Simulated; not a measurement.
# Charge state +1 of Li_i (void) in Si3N4 (P6_3/m), part 2 of 2

How does the lattice of Si3N4 (P6_3/m) respond to Li_i (void) at charge +1, and which states lie at the filling edge? The model is a cell of 126 host atoms with 1 Li put in.

Plane-wave PAW DFT, PBEsol; relaxation and single points of a defect supercell at fixed charge in a uniform background.

So far: The structure; Geometry, PBEsol.

**3. Levels and charges at this geometry**

Level of this step: plane-wave PAW DFT, PBEsol; single point of a charged defect supercell on the structure relaxed with PBEsol; PAW set soft_1.

Defect states can disperse in a cell of this size, so the energy is taken again at a 2×2×2 shifted mesh, on the relaxed structure. This run also reports how far each state near the gap is spread.

The sampling is now a 2×2×2 shifted mesh.

qp1.point/input.yaml

```yaml
crystal:
  checkpoint: "../qp1.relax.run"
  host: checkpoint
total_charge: 1
basis:
  ecutwfc: 420
  xc_grid: 2
hamiltonian:
  xc: pbesol
  pseudopotentials: { kind: paw, paw: { folder: soft_1 }, xc_functional: pbe }
kpoints:
  mp_grid: { grid: [2, 2, 2], shift: [0.5, 0.5, 0.5] }
scf:
  occupations: { method: fermi_dirac, width: 0.01 }
  max_iter: 60
output:
  forces: true
  eigenvalues: true
  charged_corrections:
    epsilon: [4.29, 4.29, 4.37]
    static_epsilon: [8.29, 8.29, 8.25]
    defect_position: [0.0, 1.0, 0.666667]
  eigenstates: { localisation: true }
  populations: true
  band_densities: [{ bands: [v1, v1] }, { bands: [c1, c1] }]
  write_density: true
  write_potential: true
  volumetric_format: npy
checkpoint:
  read: "../qp1.relax.run"
  write: "../qp1.point.run"
  compress: false
  write_wavefunctions: false
  write_every: 100000
```

Started as:

```console
> dft run input.yaml --threads 4 --pin off --max-ram 15073MiB --backend cpu --events-out ev --progress --plain --runs-dir out
```

Numbers of over 12 decimals in the logs are rounded to 6 here.

Log:

```text
[...]
crystal.checkpoint: the structure is that of <dir>, a `relax` run, at its step 6: its result, under pbesol at a charge of 1 e; 127 atoms read, 0 with a starting moment; crystal.structure_sha256 for this input is
[...]
Crystal: 127 atoms, lattice volume = 1318.628 Å³
Basis set: ecut = 420 eV, 25805 PW (Γ), exchange–correlation on 180×180×120 points (8 copies of the dense FFT grid, shifted against one another)
Bands: 416, of which v1, the nominal top of the filled ones, is band 289 counted from 1 (288 counted from 0)
Symmetry: 1 space group operations
[...]
k-points: 4 of 8 (time reversal used)
[...]
SCF iter   4: F=-61177.939184 eV  HF=-61177.939184 eV  |F-HF|=1.98e-8  |Δ(HF+E_count)|=   4.56e-8  Δρ=1.04e-6  dr2=2.26e-8  ethr=1.73e-11  ⟨swp⟩=13.8  Hψ=11073  notcnv=0
SCF 1 converged in 4 iterations: F = -61177.939184 eV  dr2 = 2.26e-8
[...]
SCF converged after 4 iterations
Free energy (F): -61177.939184 eV
[...]
Internal energy: -61177.939184 eV  (E = F + TS)
E sigma→0 (E₀):  -61177.939184 eV
Fermi energy:    10.378652 eV
[...]
--- Forces (eV/Å), atoms counted from 1 ---
  atom   1  Si     0.00406869     0.00214440     0.00744944
  atom   2  Si     0.00347335    -0.00724477    -0.00592974
  [... 40 atoms left out ...]
  atom  43  Si     0.00303336    -0.00126097    -0.00182336
  [... 13 atoms left out ...]
  atom  57  Si     0.00547926    -0.00772455     0.00058712
  [... 11 atoms left out ...]
  atom  69  N     -0.00398574    -0.00040944     0.00135890
  [... 6 atoms left out ...]
  atom  76  N     -0.00320043     0.00558962    -0.00984793
  [... 7 atoms left out ...]
  atom  84  N     -0.00021902    -0.00189845     0.00029436
  [... 8 atoms left out ...]
  atom  93  Si     0.00300345     0.00206408    -0.00386995
  [... 18 atoms left out ...]
  atom 112  N     -0.00499602    -0.00088192    -0.00110836
  [... 4 atoms left out ...]
  atom 117  N     -0.00593108     0.00443595     0.00075677
  [... 3 atoms left out ...]
  atom 121  N     -0.00474950    -0.00508591     0.00613536
  [... 5 atoms left out ...]
  atom 127  Li     0.00504454     0.00093682    -0.00028493
  max |Σ_I F_I| component: 1.60e-5 eV/Å
[...]
F Makov-Payne    = n/a  (the rows are of the electrons' constant alone; dft place-levels tells what screens the charge)
[...]
--- Band table (eV) ---
[...]
[... further k-points left out ...]
--- Löwdin populations: 127 sites ---
  site symbol       q [e]
     0     Si      2.6401
     1     Si      2.6395
  [... 40 atoms left out ...]
    42     Si      2.6771
  [... 13 atoms left out ...]
    56     Si      2.6773
  [... 11 atoms left out ...]
    68      N      5.9153
  [... 6 atoms left out ...]
    75      N      5.9153
  [... 7 atoms left out ...]
    83      N      5.9155
  [... 8 atoms left out ...]
    92     Si      2.6772
  [... 18 atoms left out ...]
   111      N      5.9153
  [... 4 atoms left out ...]
   116      N      5.9155
  [... 3 atoms left out ...]
   120      N      5.9155
  [... 5 atoms left out ...]
   126     Li      2.1758
  spilling = 0.014021 (of n_electrons = 578.000000)
--- Band densities, each state counted as filled ---
  window                                       electrons  max residual (eV)  cut levels
  bands: [v1, v1]                               2.000000             2.1e-9           0
  bands: [c1, c1]                               2.000000             1.3e-4           0
```

Wall time 3.7 min (4 threads of Arm Neoverse V1, shared host); peak memory 8.9 GiB.

Reading the cycles: dr2 is the Hartree energy of the density residual (eV), the measure of convergence; HF is the Harris–Foulkes estimate of the energy, which meets the free energy F at convergence.

Under PBEsol at a 2×2×2 shifted mesh the largest force component on this structure is 0.02 eV/Å.

From eigenstates.tsv, first k-point; energies on the run's zero. The participation number counts the atoms that a state is spread over, of 127; bands count from 0.

```tsv
spin	band	energy (eV)	occupation	participation	largest share on	share
both	283	7.672	2.00	59.8	N71	0.03
both	284	7.687	2.00	57.1	N31	0.03
both	285	7.833	2.00	31.4	N105	0.06
both	286	7.834	2.00	31.4	N65	0.07
both	287	7.895	2.00	74.4	N20	0.02
both	288	7.957	2.00	58.3	N62	0.03
both	289	12.720	0.00	102.3	Si102	0.02
both	290	12.754	0.00	104.4	Si93	0.02
both	291	12.765	0.00	108.5	Li127	0.02
both	292	12.971	0.00	58.4	Si57	0.03
both	293	13.043	0.00	88.9	Si88	0.03
```

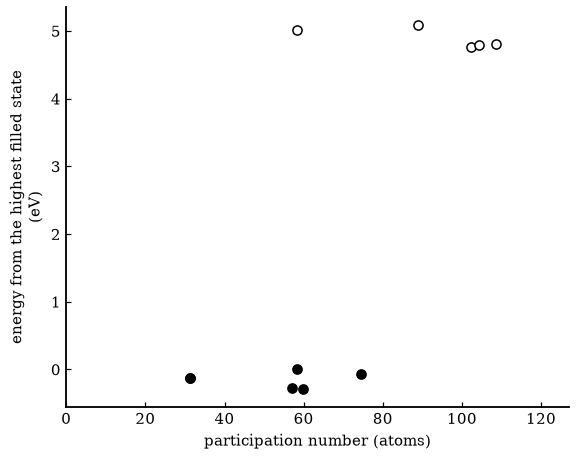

States next to the filling edge at the first k-point: energy against spread. Filled marks are occupied, open marks empty.

Under PBEsol at the first k-point of a 2×2×2 shifted mesh, the highest filled state is spread over 58 of 127 atoms, and the lowest empty one, 4.76 eV above it, is spread over 102 of 127 atoms.

Löwdin populations of the atoms near the centre, and their excess over far atoms of the same element, which can also hold differences between inequivalent host sites (the log counts sites from 0):

```tsv
atom	distance from the centre (Å)	electrons	excess
Li127	0.01	2.176	-
N69	2.44	5.915	0.016
N117	2.44	5.915	0.016
N112	2.44	5.915	0.016
N76	2.45	5.915	0.016
N84	2.45	5.915	0.016
N121	2.45	5.915	0.016
Si93	2.82	2.677	0.038
```

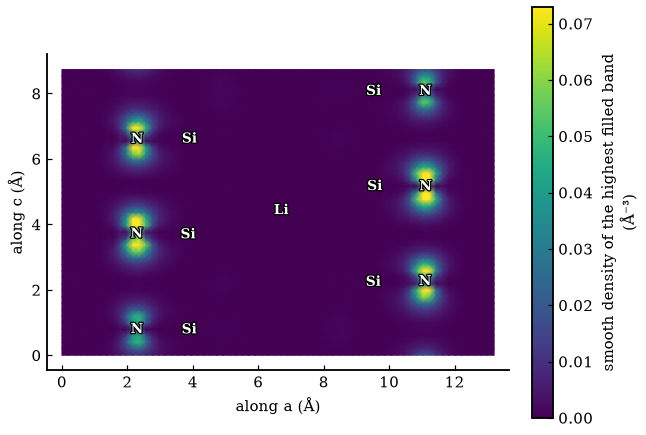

Smooth density of the highest filled band in the ac plane at fractional y = 0.000, through the centre, with atoms of Si and N and Li within 0.45 Å of it.

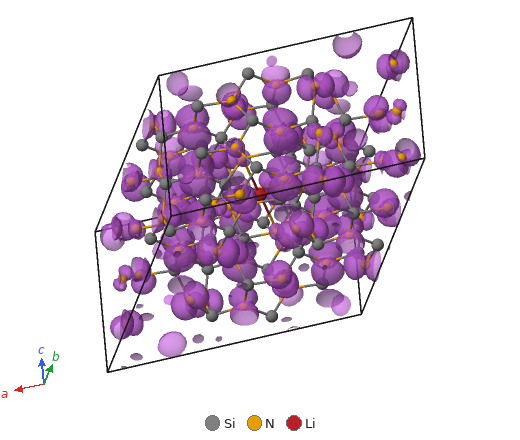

Surface of smooth density of the highest filled band = 0.0031 Å⁻³, which holds about 70 % of the integral of its size. Bonds to atoms that aren't drawn are left out.

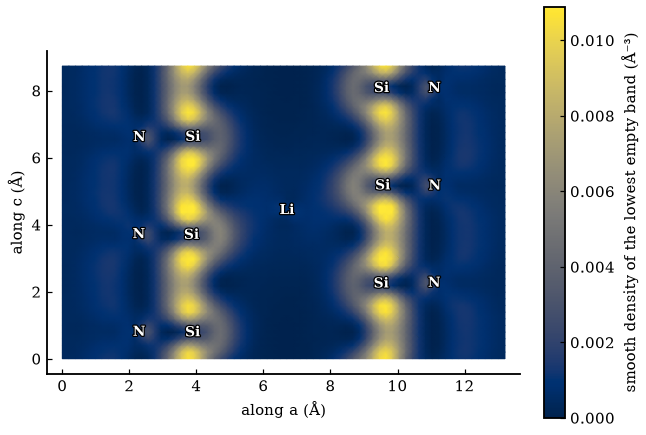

Smooth density of the lowest empty band in the ac plane at fractional y = 0.000, through the centre, with atoms of Si and N and Li within 0.45 Å of it.

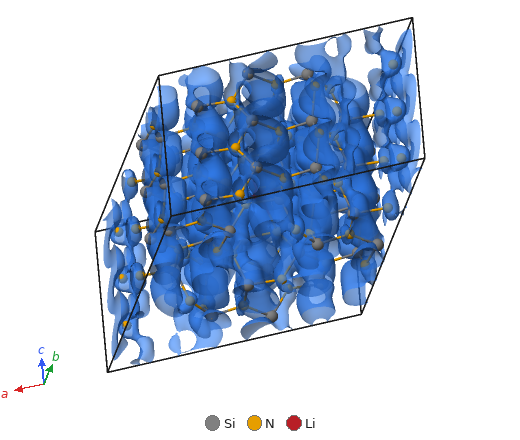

Surface of smooth density of the lowest empty band = 0.0016 Å⁻³, which holds about 70 % of the integral of its size. Bonds to atoms that aren't drawn are left out.

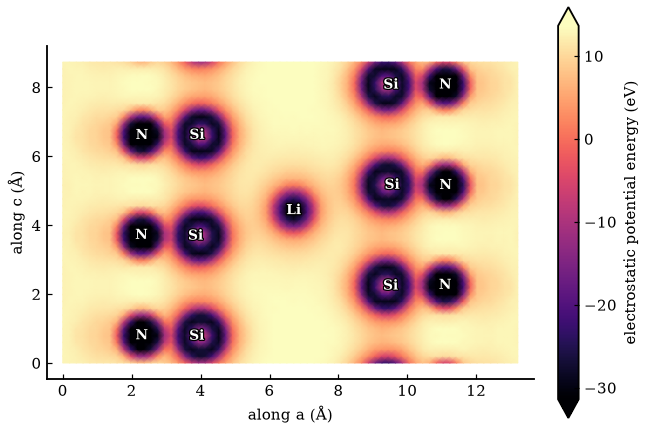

Electrostatic potential energy in the ac plane at fractional y = 0.000, through the centre, with atoms of Si and N and Li within 0.45 Å of it. With pseudopotentials it is smooth inside the atoms' cores, unlike the true potential.

From the caveats of place-levels on the PBEsol run of this state at a 2×2×2 shifted mesh, each cut to its opening words:

- charge +1: how wide its charge is, is not read beside other atoms or cores, and a band state would take no correction

**4. Outcome**

```json
{"charge": "+1", "total moment": "none, the run has no spin polarisation", "energy gained in the first finished relaxation of this state as set up": "4.89 eV, from the start as set up", "largest displacement from the places given at the start": "0.07 Å", "neighbours of Li127": "N 2.44, N 2.44, N 2.44, N 2.45, N 2.45, N 2.45 Å", "highest filled state at the first k-point": "spread over 58 of 127 atoms", "lowest empty state at the first k-point": "4.76 eV above it, spread over 102 of 127 atoms"}
```

What this shows: At charge +1 the cell relaxes by 4.89 eV from its start (a figure that depends in part on that start) in its first finished relaxation; after the last one (PBEsol) atoms stand up to 0.07 Å from the places given at the start; at the first k-point the highest filled state is spread over 58 of 127 atoms and the lowest empty one lies 4.76 eV above it. place-levels (PBEsol) holds charge +1 at 0 μB, and puts (+1/0) at 4.22 eV (with band filling) above the valence top, with a gap of 4.19 eV. The energy fell by 4.889 eV from the randomly displaced start; against the sites as typed, N76 ends farthest off, by 0.07 Å, once the mean shift is taken out. Against a neutral run at the same places, place-levels reads the difference in charge as wide (3.71 Å where it is widest against the cell, wide from 1.51 Å); the carrier so read can be that of either run. Keep in mind: the images are only 8.7 Å apart; PBEsol makes the gap too small and tends to spread out bound carriers.

[Logs are printed without paths, hosts, clocks, repeated set-up lines and the standing remarks that a program may print on its own settings, such as how far it seeks lower states.]

[Hosts, paths, dates, database ids (printed as entryN), source tags and the programs' standing remarks are cut or masked in the printed files.]

[A defect's name tells the site on which it was built; relaxed atoms can leave that site.]

[For some hosts the program warned that the k-mesh of the response run may be too coarse for force constants and the static dielectric constant; such warnings are not shown here.]
